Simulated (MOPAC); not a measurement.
# C4H10S (2-methyl-2-propanethiol): PM7

We compute a structure relaxation of C4H10S (2-methyl-2-propanethiol). 

Program for the calculation: MOPAC 23.2.5.

10 further runs of the same task are left out: 10 set aside as unsound or not needed.

**What was measured.**

CRC Handbook of Chemistry and Physics quotes, for the gas at 298.15 K: heat of formation -26.2 kcal/mol.

The runs below are set against these values where they give the same quantity.

## 1. Starting point

The species is C4H10S (15 atoms), meant as a singlet with charge 0. As SMILES, `CC(C)(C)S`. All atoms were displaced at random from a relaxed shape. The run starts from this shape.

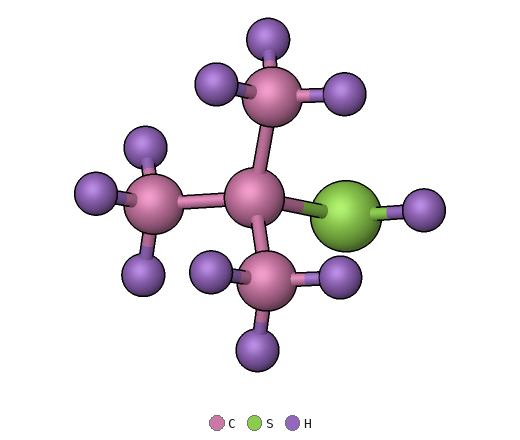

The structure, seen from a chosen angle (carbon pink, sulfur green, hydrogen purple).

## 2. A structure relaxation at PM7

File calc.mop:

```
PM7 BONDS CYCLES=300 DISP GNORM=0.01 MULLIK EF AUX(PRECISION=6) T=10M THREADS=1
C4H10S
CC(C)(C)S
C     -1.295018     0.289963     0.571392
C      0.113335     0.151745     0.001984
C      1.047042    -0.414604     1.052695
C      0.147916    -0.663206    -1.277342
S      0.765994     1.869055    -0.387169
H     -1.302439     0.897019     1.430501
H     -1.979080     0.715430    -0.182534
H     -1.667220    -0.712319     0.841726
H      1.060252     0.207344     1.943476
H      2.064883    -0.468563     0.676943
H      0.736670    -1.422508     1.331159
H     -0.182539    -1.682147    -1.043051
H      1.147168    -0.686076    -1.699280
H     -0.523125    -0.237169    -2.011428
H     -0.189071     2.153085    -1.257670
```

Run with:

```console
mopac calc.mop
```

calc.out:

```text
MOPAC v23.2.5
PM7 CALCULATION RESULTS
[...]
 *  GNORM      - EXIT WHEN GRADIENT NORM DROPS BELOW 0.010
[...]
           Empirical Formula: C4 H10 S  =    15 atoms
      MOLECULAR POINT GROUP   :   C1
[...]
 CYCLE:     1 TIME:   0.008 TIME LEFT: 10.00M  GRAD.:    55.836 HEAT: -23.34369
[...]
 CYCLE:    67 TIME:   0.008 TIME LEFT: 10.00M  GRAD.:     0.009 HEAT: -25.92162
[...]
     SCF FIELD WAS ACHIEVED
[...]
                              SUM =        -25.92162 KCAL/MOL = FINAL HEAT OF FORMATION
          TOTAL ENERGY            =       -803.83431 EV
          ELECTRONIC ENERGY       =      -3394.95637 EV
          CORE-CORE REPULSION     =       2591.12206 EV
          COSMO AREA              =        134.82 SQUARE ANGSTROMS
          COSMO VOLUME            =        131.96 CUBIC ANGSTROMS
          GRADIENT NORM           =          0.00926          =       0.00239 PER ATOM
          IONIZATION POTENTIAL    =          8.790570 EV
          HOMO LUMO ENERGIES (EV) =         -8.791 -0.144
          NO. OF FILLED LEVELS    =         16
          MOLECULAR WEIGHT        =         90.1830         POINT GROUP:  Cs
[...]
              NET ATOMIC CHARGES AND DIPOLE CONTRIBUTIONS
  ATOM NO.   TYPE          CHARGE      No. of ELECS.   s-Pop       p-Pop       d-Pop
    1          C          -0.472956        4.4730     1.05905     3.41391
    2          C           0.123889        3.8761     1.07483     2.80128
    3          C          -0.465825        4.4658     1.05732     3.40850
    4          C          -0.473011        4.4730     1.05904     3.41397
    5          S          -0.275307        6.2753     1.89229     4.26302     0.12000
    6          H           0.161311        0.8387     0.83869
    7          H           0.148747        0.8513     0.85125
    8          H           0.153729        0.8463     0.84627
    9          H           0.159730        0.8403     0.84027
   10          H           0.159737        0.8403     0.84026
   11          H           0.152903        0.8471     0.84710
   12          H           0.153752        0.8462     0.84625
[...]
 DIPOLE           X         Y         Z       TOTAL
 POINT-CHG.    -1.151    -1.445    -0.155     1.854
 HYBRID        -0.437    -0.362    -0.156     0.589
 SUM           -1.588    -1.807    -0.311     2.426
[...]
 * JOB ENDED NORMALLY *
[...]
```

Wall time 0.26 s (1 thread of Arm Neoverse V1, shared host).

Step by step:

```csv
step,energy from the first frame kept (eV),largest force (eV/Å)
0,0.0000,1.4606
3,-0.0730,1.0215
6,-0.1008,0.3316
9,-0.1078,0.0919
12,-0.1103,0.0747
15,-0.1113,0.0242
18,-0.1116,0.0156
21,-0.1117,0.0133
24,-0.1117,0.0050
27,-0.1118,0.0042
30,-0.1118,0.0038
33,-0.1118,0.0033
36,-0.1118,0.0047
39,-0.1118,0.0009
42,-0.1118,0.0011
45,-0.1118,0.0009
48,-0.1118,0.0013
51,-0.1118,0.0013
54,-0.1118,0.0006
57,-0.1118,0.0007
60,-0.1118,0.0004
63,-0.1118,0.0003
66,-0.1118,0.0002
```

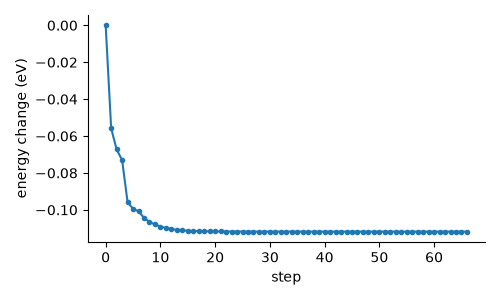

Energy along the run.

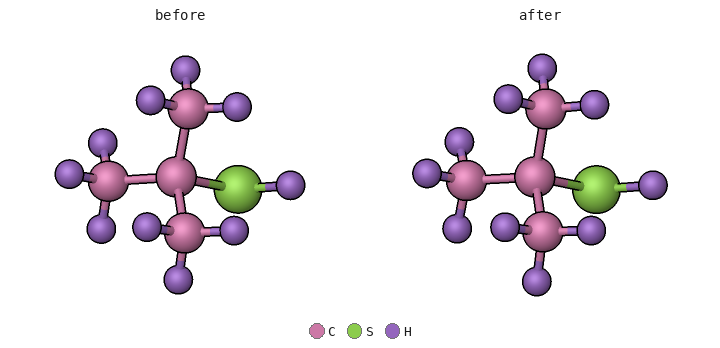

Before and after, at one scale.

After the run. Bond lengths: C1–C2 1.526 Å, C2–C3 1.526 Å, C2–C4 1.526 Å, C2–S5 1.874 Å, C1–H6 1.098 Å, C1–H7 1.096 Å, C1–H8 1.099 Å, C3–H9 1.098 Å, C3–H10 1.098 Å, C3–H11 1.098 Å, C4–H12 1.099 Å, C4–H13 1.098 Å, C4–H14 1.096 Å, S5–H15 1.338 Å. Some angles: C1–C2–C3 110.7°, C1–C2–C4 110.5°, C1–C2–S5 109.5°, C3–C2–C4 110.7°, C3–C2–S5 106.0°, C4–C2–S5 109.5°, C2–C1–H6 112.3°, C2–C1–H7 112.8°, C2–C1–H8 110.8°, C2–C3–H9 112.5°.

## 3. Results

Level: PM7.

```
               quantity           value
total energy at the end    -29.54037 Eh
          dipole moment          2.43 D
            HOMO energy        -8.79 eV
            LUMO energy        -0.14 eV
          HOMO–LUMO gap         8.65 eV
      dispersion energy    -3.11 kJ/mol
      heat of formation  -25.9 kcal/mol
```

In words: At the final geometry: Bond lengths: C1–C2 1.526 Å, C2–C3 1.526 Å, C2–C4 1.526 Å, C2–S5 1.874 Å, C1–H6 1.098 Å, C1–H7 1.096 Å, C1–H8 1.099 Å, C3–H9 1.098 Å, C3–H10 1.098 Å, C3–H11 1.098 Å, C4–H12 1.099 Å, C4–H13 1.098 Å, C4–H14 1.096 Å, S5–H15 1.338 Å. Some angles: C1–C2–C3 110.7°, C1–C2–C4 110.5°, C1–C2–S5 109.5°, C3–C2–C4 110.7°, C3–C2–S5 106.0°, C4–C2–S5 109.5°, C2–C1–H6 112.3°, C2–C1–H7 112.8°, C2–C1–H8 110.8°, C2–C3–H9 112.5°. The optimisation took 66 steps and changed the energy by -0.112 eV. The measured heat of formation at 298 K is -26.2 kcal/mol (CRC Handbook of Chemistry and Physics); the method is off by +0.3 kcal/mol.
